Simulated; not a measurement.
# BN, B71N72 defect cell: relaxing cell and atoms, relaxing the atoms and single point

The task, for BN, B71N72 defect cell: 4 runs in a chain (relaxing cell and atoms, relaxing the atoms and single point).

The COD entry's cell or inner coordinates are ideal or old and differ from later refinements, so a difference from it is no clean test against experiment.

Program: an electronic-structure code. Level of theory: DFT PBE+D3(BJ), scalar-relativistic, plane waves, PAW, and further levels as typed in the inputs. These are calculated values, not measurements.

### 1 The system as given

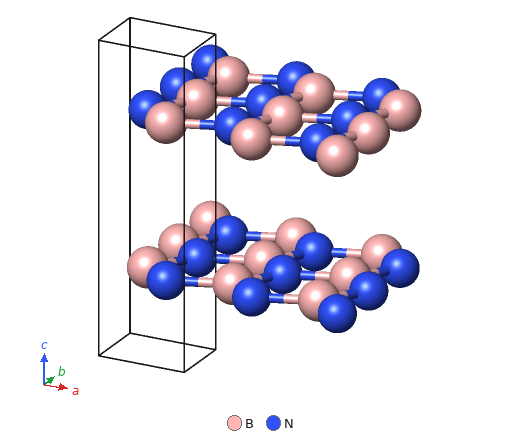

The starting structure, seen slightly off an axis (boron pink, nitrogen blue). 3×3×1 cells are drawn.

As a file:

```
B N
1.0
     2.49824    0.00000    0.00000
    -1.24912    2.16354    0.00000
     0.00000    0.00000    6.63570
B N
2 2
Direct
  0.33333 0.66667 0.25000
  0.66667 0.33333 0.75000
  0.33333 0.66667 0.75000
  0.66667 0.33333 0.25000
```

The structure rests on an entry of the Crystallography Open Database; cell or positions may have been set otherwise for this series.

### 2 Relaxing cell and atoms: BN, no spin, 4 GPa

File input.yaml:

```yaml
crystal:
  lattice:
    - [2.49824, 0.0, 0.0]
    - [-1.24912, 2.1635393048, 0.0]
    - [0.0, 0.0, 6.6357]
  atoms:
    - { symbol: B, position: [0.3333333333, 0.6666666667, 0.25] }
    - { symbol: B, position: [0.6666666667, 0.3333333333, 0.75] }
    - { symbol: "N", position: [0.3333333333, 0.6666666667, 0.75] }
    - { symbol: "N", position: [0.6666666667, 0.3333333333, 0.25] }
scf:
  occupations: { method: fixed }
output:
  forces: true
  stress: true
  eigenvalues: true
kpoints:
  mp_grid: { grid: [12, 12, 4] }
hamiltonian:
  xc: pbe
  dispersion: d3bj
relax:
  f_tol: 0.003
  cell: { stress_tol: 0.02, p_target: 4 }
```

Launch:

```bash
> dft run input.yaml --threads 8 --pin off --max-ram 20480MiB --backend cpu --events-out ev --progress --plain --runs-dir out
```

Log:

```text
Warning: RAYON_NUM_THREADS=8 ignored (pool sized by the plan → 8); use --threads N
Engine: dft, aarch64-unknown-linux-gnu
Pseudopotentials: kind: paw
Pseudopotential: B, paw, valence charge 3, recommended cutoff 420 eV (normal), B.paw
Pseudopotential: N, paw, valence charge 5, recommended cutoff 420 eV (normal), N.paw
Functional definition: PBE
  parameter kappa = 0.804
  parameter beta = 0.06672455060314922
  exchange = pbe_x(kappa = kappa, mu = beta*pi^2/3)
  correlation = pbe_c(beta = beta)
Crystal: 4 atoms, lattice volume = 35.866 Å³
Basis set: ecut = 420 eV, 689 PW (Γ), exchange–correlation on 36×36×90 points (8 copies of the dense FFT grid, shifted against one another)
Bands: 12, of which v1, the nominal top of the filled ones, is band 8 counted from 1 (7 counted from 0)
Symmetry: 24 space group operations
Space group: P63/mmc (ITA 194), of the structure as read, at distance tolerance 3.3e-5 Å
k-points: 57 of 576
Non-local potential: B, projectors of the file, l = 0: 2, l = 1: 2, l = 2: 1
Non-local potential: N, projectors of the file, l = 0: 2, l = 1: 2, l = 2: 1
PAW form: soft (Blöchl's): semilocal exchange-correlation on the pseudo side does not see the compensation charge
PAW one-centre angular grid: B, 110 points (default); XC on 64 Gauss nodes
PAW one-centre angular grid: N, 110 points (default); XC on 64 Gauss nodes
Initial density: superposition of atomic densities (neutral atoms: chi_scale 0, normalization atom), corrected by the library's trained network
Initial wavefunctions: pseudopotential atomic-orbital guess
Functional: x = pbe(κ = 0.804, μ = 0.2195149727645171), c = pbe(β = 0.06672455060314922)
SCF iter   1: F=—  HF=-1085.368210 eV  |F-HF|=—  |Δ(HF+E_count)|=         —  Δρ=1.47e-3  dr2=2.09e-4  ethr=1.77e-3  ⟨swp⟩=5.0  Hψ=3575  notcnv=0  defer=104
preconditioner: auto → none  [insulator: Δε(μ)=4.289 eV  Ē_g=15.892 eV  n_scr=4 (ndim 8)  ℏωp=24.8 eV  f_vac=0.022  ε∞_Penn≈3.4]
SCF iter   2: F=—  HF=-1085.369251 eV  |F-HF|=—  |Δ(HF+E_count)|=   1.04e-3  Δρ=7.41e-4  dr2=4.19e-5  ethr=1.31e-6  ⟨swp⟩=2.3  Hψ=1675  notcnv=0  defer=114
SCF iter   3: F=—  HF=-1085.369556 eV  |F-HF|=—  |Δ(HF+E_count)|=   3.05e-4  Δρ=3.30e-4  dr2=8.79e-6  ethr=2.62e-7  ⟨swp⟩=2.0  Hψ=1221  notcnv=0  defer=108
iter 4 did not close the SCF: its close was put off for the readings that it lacked (scf_convergence_deferred on its scf_iter line)
SCF iter   4: F=-1085.369627 eV  HF=-1085.369627 eV  |F-HF|=3.41e-7  |Δ(HF+E_count)|=   7.07e-5  Δρ=2.37e-5  dr2=6.97e-8  ethr=5.49e-8  ⟨swp⟩=2.0  Hψ=1185  notcnv=0  defer=114
iter 5 did not close the SCF: its close was put off for the readings that it lacked (scf_convergence_deferred on its scf_iter line)
SCF iter   5: F=-1085.369627 eV  HF=-1085.369627 eV  |F-HF|=5.64e-9  |Δ(HF+E_count)|=   3.73e-7  Δρ=4.65e-6  dr2=5.04e-9  ethr=4.35e-10  ⟨swp⟩=2.0  Hψ=1136  notcnv=0  defer=114
SCF iter   6: F=-1085.369627 eV  HF=-1085.369627 eV  |F-HF|=2.28e-10  |Δ(HF+E_count)|=   8.02e-9  Δρ=5.99e-7  dr2=6.97e-11  ethr=3.15e-11  ⟨swp⟩=4.8  Hψ=3309  notcnv=0
SCF 1 converged in 6 iterations: F = -1085.369627 eV  dr2 = 6.97e-11
relax step   1: F+E_penalty+E_count = -1085.36962716 eV  Δ(F+E_penalty+E_count) = +0.000e0 eV  max|allowed force component| = 7.401e-16 eV/Å  Δτ_max = 0.0000 Å  P = +2.349 GPa  Ω = 35.866 Å³  (6 SCF iters, dr2 threshold 1.00e-7 eV, accepted)
Crystal: 4 atoms, lattice volume = 34.116 Å³
Basis set: ecut = 420 eV, 663 PW (Γ), exchange–correlation on 36×36×90 points (8 copies of the dense FFT grid, shifted against one another)
Initial density: handed on by an earlier stage of this run
Initial wavefunctions: those handed on with the density
iter 1 solved again at ethr=1.07e-4 eV; its pass at ethr=3.10e-3 eV (dr2=1.72e-2 eV) is discarded
SCF iter   1: F=—  HF=-1085.368658 eV  |F-HF|=—  |Δ(HF+E_count)|=         —  Δρ=6.42e-3  dr2=1.84e-2  ethr=1.07e-4  ⟨swp⟩=1.0  Hψ=4663  notcnv=0  defer=81
preconditioner: auto → none  [insulator: Δε(μ)=4.225 eV  Ē_g=16.040 eV  n_scr=4 (ndim 8)  ℏωp=25.4 eV  f_vac=0.000  ε∞_Penn≈3.5]
SCF iter   2: F=—  HF=-1085.365637 eV  |F-HF|=—  |Δ(HF+E_count)|=   3.02e-3  Δρ=3.23e-3  dr2=2.34e-3  ethr=1.07e-4  ⟨swp⟩=2.0  Hψ=1141  notcnv=0  defer=114
SCF iter   3: F=—  HF=-1085.365803 eV  |F-HF|=—  |Δ(HF+E_count)|=   1.66e-4  Δρ=1.15e-3  dr2=3.94e-4  ethr=1.46e-5  ⟨swp⟩=2.2  Hψ=1166  notcnv=0  defer=114
SCF iter   4: F=—  HF=-1085.365974 eV  |F-HF|=—  |Δ(HF+E_count)|=   1.71e-4  Δρ=2.73e-4  dr2=1.08e-5  ethr=2.46e-6  ⟨swp⟩=2.4  Hψ=1225  notcnv=0  defer=114
SCF iter   5: F=-1085.365988 eV  HF=-1085.365988 eV  |F-HF|=2.68e-8  |Δ(HF+E_count)|=   1.41e-5  Δρ=1.78e-5  dr2=8.33e-8  ethr=2.50e-9  ⟨swp⟩=6.5  Hψ=4953  notcnv=0
SCF 2 converged in 5 iterations: F = -1085.365988 eV  dr2 = 8.33e-8
relax step   2: F+E_penalty+E_count = -1085.36598809 eV  Δ(F+E_penalty+E_count) = +3.639e-3 eV  max|allowed force component| = 1.239e-15 eV/Å  Δτ_max = 0.0000 Å  P = +3.465 GPa  Ω = 34.116 Å³  energy of the carried Pulay correction = +7.365e-3 eV  (5 SCF iters, dr2 threshold 4.00e-7 eV, accepted)
Crystal: 4 atoms, lattice volume = 32.772 Å³
Basis set: ecut = 420 eV, 603 PW (Γ), exchange–correlation on 36×36×90 points (8 copies of the dense FFT grid, shifted against one another)
iter 1 solved again at ethr=6.43e-5 eV; its pass at ethr=3.10e-3 eV (dr2=1.03e-2 eV) is discarded
SCF iter   1: F=—  HF=-1085.344739 eV  |F-HF|=—  |Δ(HF+E_count)|=         —  Δρ=5.28e-3  dr2=1.12e-2  ethr=6.43e-5  ⟨swp⟩=1.1  Hψ=4620  notcnv=0  defer=75
preconditioner: auto → none  [insulator: Δε(μ)=4.148 eV  Ē_g=16.118 eV  n_scr=4 (ndim 8)  ℏωp=25.9 eV  f_vac=0.000  ε∞_Penn≈3.6]
SCF iter   2: F=—  HF=-1085.343192 eV  |F-HF|=—  |Δ(HF+E_count)|=   1.55e-3  Δρ=2.66e-3  dr2=1.47e-3  ethr=6.43e-5  ⟨swp⟩=2.0  Hψ=1156  notcnv=0  defer=114
SCF iter   3: F=—  HF=-1085.343340 eV  |F-HF|=—  |Δ(HF+E_count)|=   1.48e-4  Δρ=9.73e-4  dr2=2.55e-4  ethr=9.16e-6  ⟨swp⟩=2.2  Hψ=1151  notcnv=0  defer=114
SCF iter   4: F=—  HF=-1085.343460 eV  |F-HF|=—  |Δ(HF+E_count)|=   1.20e-4  Δρ=2.10e-4  dr2=6.19e-6  ethr=1.59e-6  ⟨swp⟩=2.5  Hψ=1229  notcnv=0  defer=114
SCF iter   5: F=-1085.343468 eV  HF=-1085.343468 eV  |F-HF|=3.49e-8  |Δ(HF+E_count)|=   8.16e-6  Δρ=1.71e-5  dr2=7.74e-8  ethr=2.50e-9  ⟨swp⟩=6.0  Hψ=4786  notcnv=0
SCF 3 converged in 5 iterations: F = -1085.343468 eV  dr2 = 7.74e-8
relax step   3: F+E_penalty+E_count = -1085.34346795 eV  Δ(F+E_penalty+E_count) = +2.252e-2 eV  max|allowed force component| = 1.966e-16 eV/Å  Δτ_max = 0.0000 Å  P = +4.373 GPa  Ω = 32.772 Å³  energy of the carried Pulay correction = +1.324e-2 eV  (5 SCF iters, dr2 threshold 4.00e-7 eV, accepted)
[... from here on, the SCF cycles and remarks between the steps are left out ...]
relax step   4: F+E_penalty+E_count = -1085.35116772 eV  Δ(F+E_penalty+E_count) = -7.700e-3 eV  max|allowed force component| = 1.185e-15 eV/Å  Δτ_max = 0.0000 Å  P = +3.982 GPa  Ω = 33.110 Å³  energy of the carried Pulay correction = +1.175e-2 eV  (5 SCF iters, dr2 threshold 4.00e-7 eV, accepted)
relax step   5: F+E_penalty+E_count = -1085.35136031 eV  Δ(F+E_penalty+E_count) = -1.926e-4 eV  max|allowed force component| = 8.708e-16 eV/Å  Δτ_max = 0.0000 Å  P = +4.003 GPa  Ω = 33.119 Å³  energy of the carried Pulay correction = +1.171e-2 eV  (4 SCF iters, dr2 threshold 3.91e-9 eV, accepted)
relax step   6: F+E_penalty+E_count = -1085.34541999 eV  Δ(F+E_penalty+E_count) = +5.940e-3 eV  max|allowed force component| = 5.927e-16 eV/Å  Δτ_max = 0.0000 Å  P = +3.683 GPa  Ω = 33.119 Å³  stress off target by 5.55e-1 GPa  SCF on the basis re-selected at this cell (its energy is not comparable with the rows above)  (6 SCF iters)
relax step   7: F+E_penalty+E_count = -1085.34045978 eV  Δ(F+E_penalty+E_count) = +4.960e-3 eV  max|allowed force component| = 8.147e-16 eV/Å  Δτ_max = 0.0000 Å  P = +4.011 GPa  Ω = 32.859 Å³  energy of the carried Pulay correction = +1.118e-3 eV  (4 SCF iters, dr2 threshold 4.00e-7 eV, accepted)
relax step   8: F+E_penalty+E_count = -1085.34071523 eV  Δ(F+E_penalty+E_count) = -2.554e-4 eV  max|allowed force component| = 3.516e-16 eV/Å  Δτ_max = 0.0000 Å  P = +3.996 GPa  Ω = 32.871 Å³  energy of the carried Pulay correction = +1.065e-3 eV  (4 SCF iters, dr2 threshold 2.15e-9 eV, accepted)
relax step   9: F+E_penalty+E_count = -1085.33973713 eV  Δ(F+E_penalty+E_count) = +9.781e-4 eV  max|allowed force component| = 5.933e-16 eV/Å  Δτ_max = 0.0000 Å  P = +3.963 GPa  Ω = 32.871 Å³  stress off target by 7.81e-2 GPa  SCF on the basis re-selected at this cell (its energy is not comparable with the rows above)  (5 SCF iters)
relax step  10: F+E_penalty+E_count = -1085.33906236 eV  Δ(F+E_penalty+E_count) = +6.748e-4 eV  max|allowed force component| = 1.777e-15 eV/Å  Δτ_max = 0.0000 Å  P = +3.997 GPa  Ω = 32.838 Å³  energy of the carried Pulay correction = +1.432e-4 eV  (4 SCF iters, dr2 threshold 1.53e-8 eV, accepted)
iter 1 solved again at ethr=1.02e-7 eV; its pass at ethr=3.10e-3 eV (dr2=1.64e-5 eV) is discarded
SCF iter   1: F=—  HF=-1085.338983 eV  |F-HF|=—  |Δ(HF+E_count)|=         —  Δρ=7.34e-6  dr2=5.55e-9  ethr=1.02e-7  ⟨swp⟩=3.2  Hψ=5250  notcnv=0  defer=112
eigensolver tolerance schedule: the retry pair's looser diagonalisation over-reported the residual by 2953.15 of it (diagonalisation noise at 0.11 of the residual, at the tolerance the schedule requests for it); recorded, not acted on — ethr = c·dr2/N_el stays at c = 1.0e-1
preconditioner: auto → none  [insulator: Δε(μ)=4.117 eV  Ē_g=16.090 eV  n_scr=4 (ndim 8)  ℏωp=25.9 eV  f_vac=0.002  ε∞_Penn≈3.6]
SCF iter   2: F=—  HF=-1085.338976 eV  |F-HF|=—  |Δ(HF+E_count)|=   6.81e-6  Δρ=3.44e-6  dr2=1.41e-9  ethr=3.47e-11  ⟨swp⟩=2.4  Hψ=1159  notcnv=0  defer=46
SCF iter   3: F=—  HF=-1085.338976 eV  |F-HF|=—  |Δ(HF+E_count)|=   3.04e-9  Δρ=1.38e-6  dr2=4.12e-10  ethr=8.84e-12  ⟨swp⟩=2.0  Hψ=1129  notcnv=0  defer=46
SCF iter   4: F=-1085.338976 eV  HF=-1085.338976 eV  |F-HF|=8.64e-12  |Δ(HF+E_count)|=  5.59e-11  Δρ=1.38e-7  dr2=3.15e-12  ethr=1.00e-12  ⟨swp⟩=6.9  Hψ=4468  notcnv=0
SCF 11 converged in 4 iterations: F = -1085.338976 eV  dr2 = 3.15e-12
relax step  11: F+E_penalty+E_count = -1085.33897576 eV  Δ(F+E_penalty+E_count) = +8.661e-5 eV  max|allowed force component| = 1.808e-15 eV/Å  Δτ_max = 0.0000 Å  P = +3.995 GPa  Ω = 32.838 Å³  stress off target by 7.43e-3 GPa  SCF on the basis re-selected at this cell (its energy is not comparable with the rows above)  (4 SCF iters)
basis re-selected at this cell: Δ(F+E_penalty+E_count) = +8.661e-5 eV, ΔP = -0.002 GPa vs the last step (what re-selecting the basis moved, of the pressure what is left beyond the Pulay correction that the steps carried, after the strain that the cell walked since its last selection, with what the two solves' SCF thresholds leave and, on support functions, any second-order correction that the steps lacked; it is no measure of the basis error at this ecutwfc). This SCF's stress stands 7.43e-3 GPa from its target on what of the cell is left free (relax.cell.stress_tol is 2.00e-2 GPa) and its largest allowed force component is 1.81e-15 eV/Å (relax.f_tol is 3.00e-3 eV/Å): within both
SCF converged after 4 iterations
Free energy (F): -1085.338976 eV
Harris-Foulkes:  -1085.338976 eV  (|F-HF|=8.64e-12)
Internal energy: -1085.338976 eV  (E = F + TS)
E sigma→0 (E₀):  -1085.338976 eV
Fermi energy:    5.853273 eV
--- Per-component energies (eV) ---
  E_band       = -21.785269
  E_kinetic    = 368.303193
  E_local      = -610.366592  (includes V_loc(G=0)·N_el)
  E_nonlocal   = 115.896469
  E_hartree    = 189.846037
  E_xc         = -184.900422
  E_vxc        = -229.473049  (∫ρ·V_xc dr)
  E_paw        = -413.770604  (= ΣΔE_a)
  E_vpaw       = -45.837530  (= ΣTr[D̂ρ^β])
  E_aug_tail   = 0.000192  (compensation charges beyond the density's cutoff)
  E_ewald      = -549.716337
  E_disp       = -0.630913  (pairwise vdW)
  E_smearing   = -0.000000  (= −TS)
  E_closure    = 0.000000  (closes the sum)
  Σ components = -1085.338976   (vs F -1085.338976, Δ=0.00e0)
--- Forces (eV/Å), atoms counted from 1 ---
  atom   1  B     -0.00000000     0.00000000     0.00000000
  atom   2  B      0.00000000    -0.00000000    -0.00000000
  atom   3  N     -0.00000000     0.00000000     0.00000000
  atom   4  N      0.00000000    -0.00000000    -0.00000000
  max |Σ_I F_I| component: 2.31e-17 eV/Å
--- Stress (GPa, compression-positive) ---
        3.996676       0.000000       0.000000
       -0.000000       3.996676       0.000000
        0.000000       0.000000       3.992568
  P = ⅓ Tr σ = 3.9953 GPa (39.953 kbar)
--- Band table (eV; the first three rows and the last of 57) ---
  k-point 0: bands = ["-12.1991", "-11.6405", "-0.9218", "2.2622", "4.4379", "4.4379", "4.5261", "4.5261", "11.7137", "17.1376", "17.3457", "17.3457"]
  k-point 1: bands = ["-12.1247", "-11.7309", "-0.5423", "1.6613", "4.4502", "4.4502", "4.5124", "4.5124", "12.6085", "16.3694", "17.3800", "17.3800"]
  k-point 2: bands = ["-11.9357", "-11.9357", "0.4607", "0.4607", "4.4808", "4.4808", "4.4808", "4.4808", "14.5588", "14.5588", "17.4646", "17.4646"]
  k-point 56: bands = ["-8.2222", "-8.2222", "-2.1627", "-2.1627", "-1.3989", "-1.3989", "5.7661", "5.7661", "10.4055", "10.4055", "17.8015", "17.8015"]
--- Relaxed structure (8 steps of the walk, 8 accepted, 3 SCFs on fresh bases) ---
  F+E_penalty+E_count = -1085.33897576 eV   max|allowed force component| = 1.808e-15 eV/Å   (the final SCF, on the basis selected at the relaxed cell)
  cell:  # Å, volume = 32.8378 Å³
    - [2.4978649209168187, -8.572393034452701e-34, -5.835876210933785e-34]
    - [-1.2489324604584093, 2.163214476735973, -3.375305233792699e-18]
    - [-1.0333974790906062e-33, -1.035225608818104e-17, 6.077227266422252]
  atoms:
    - { symbol: B, position: [0.3333333333333333, 0.6666666666666666, 0.25] }
    - { symbol: B, position: [0.6666666666666666, 0.3333333333333333, 0.75] }
    - { symbol: N, position: [0.3333333333333333, 0.6666666666666666, 0.75] }
    - { symbol: N, position: [0.6666666666666666, 0.3333333333333333, 0.25] }
```

Run time: 5.9 s. Hardware: 8 threads of Arm Neoverse N1, shared host; peak memory 0.33 GiB.

Relaxation path:

| step | energy from step 1 (eV/cell) | largest force component (eV/Å) | pressure (GPa) | volume (Å³) |
| --- | --- | --- | --- | --- |
| 1 | 0.0000 | 0.0000 | 2.35 | 35.87 |
| 2 | 0.0036 | 0.0000 | 3.47 | 34.12 |
| 3 | 0.0262 | 0.0000 | 4.37 | 32.77 |
| 4 | 0.0185 | 0.0000 | 3.98 | 33.11 |
| 5 | 0.0183 | 0.0000 | 4.00 | 33.12 |
| 6 | 0.0242 | 0.0000 | 3.68 | 33.12 |
| 7 | 0.0292 | 0.0000 | 4.01 | 32.86 |
| 8 | 0.0289 | 0.0000 | 4.00 | 32.87 |
| 9 | 0.0299 | 0.0000 | 3.96 | 32.87 |
| 10 | 0.0306 | 0.0000 | 4.00 | 32.84 |
| 11 | 0.0307 | 0.0000 | 4.00 | 32.84 |

Step 1 is the start. Steps 6, 9, 11 each repeat the geometry before them on a plane-wave basis chosen anew, so the energy can jump there without any move.

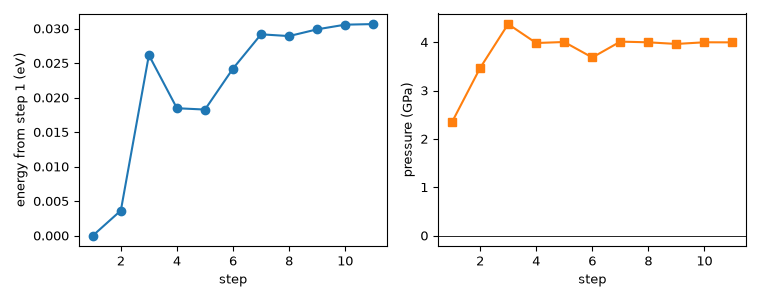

Energy and pressure along the relaxation.

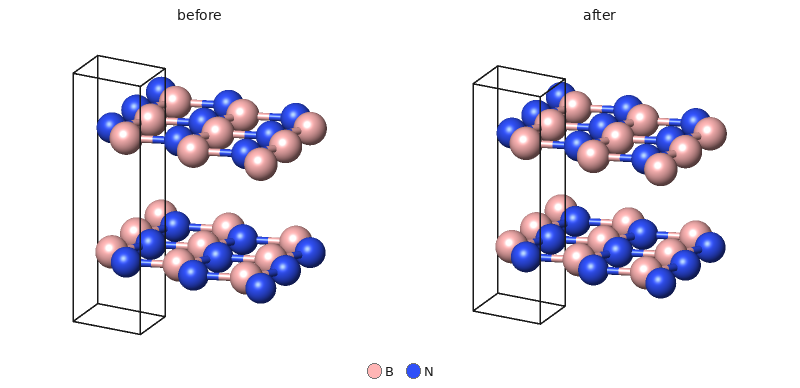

Before and after, at one scale.

«Before» is this run's own start.

|  | before | after | change |
| --- | --- | --- | --- |
| a (Å) | 2.498 | 2.498 | 0.0 % |
| b (Å) | 2.498 | 2.498 | 0.0 % |
| c (Å) | 6.636 | 6.077 | -8.4 % |
| volume (Å³/atom) | 8.97 | 8.21 | -8.4 % |
| shortest distance (Å) | 1.442 | 1.442 | 0.0 % |
| space group (0.01 Å) | P6_3/mmc | P6_3/mmc | same |

The run keeps the 24 symmetry operations of the start, so it could not have lowered the symmetry.

[end of part 1 of 3]
